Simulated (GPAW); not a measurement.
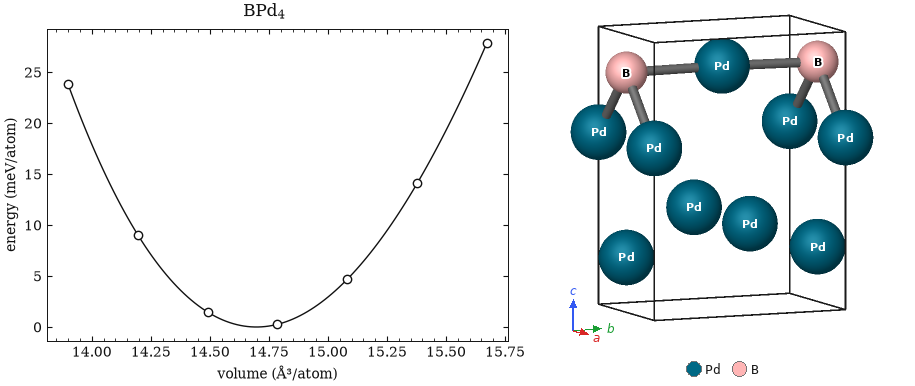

Plotted: energy against volume for BPd₄, space group Pmm2 (No. 25). The conventional cell is drawn beside the plot.

Cell as given: a = 2.892 Å, b = 4.365 Å, c = 5.856 Å, α = 90.00°, β = 90.00°, γ = 90.00°; 5 atoms.

Method: PAW DFT in plane waves, on a grid or in atomic orbitals, no spin polarisation; energies at scaled volumes of the given cell, shape and fractions fixed, counted from the fit's minimum, third-order Birch-Murnaghan fit (GPAW 26.7.0). Level: PBE.

k mesh 6×4×3; occupations Fermi–Dirac; smearing width 0.05 eV; potentials GPAW PAW data sets (gpaw data 1.2.1); wave cutoff 800 eV; program settings basis pw.

### Give the fitted equation-of-state parameters.

A third-order Birch–Murnaghan fit gives V0 = 14.70 Å³/atom, B0 = 157 GPa and B′ = 5.2.

Caveats: coarse k mesh; shape and atomic fractions are frozen while scaling, which makes layered, chain and framework solids too stiff.

The computed values:

```
volume (Å³/atom)  energy (meV/atom)
           13.90              23.84
           14.19               9.05
           14.49               1.47
           14.79               0.26
           15.08               4.68
           15.38              14.08
           15.67              27.87
```

The PBE equation of state behind this (5 atoms in its input) took 14 min (wall time) on one thread of Arm Neoverse V2. The host was shared with other jobs, which can slow a run.
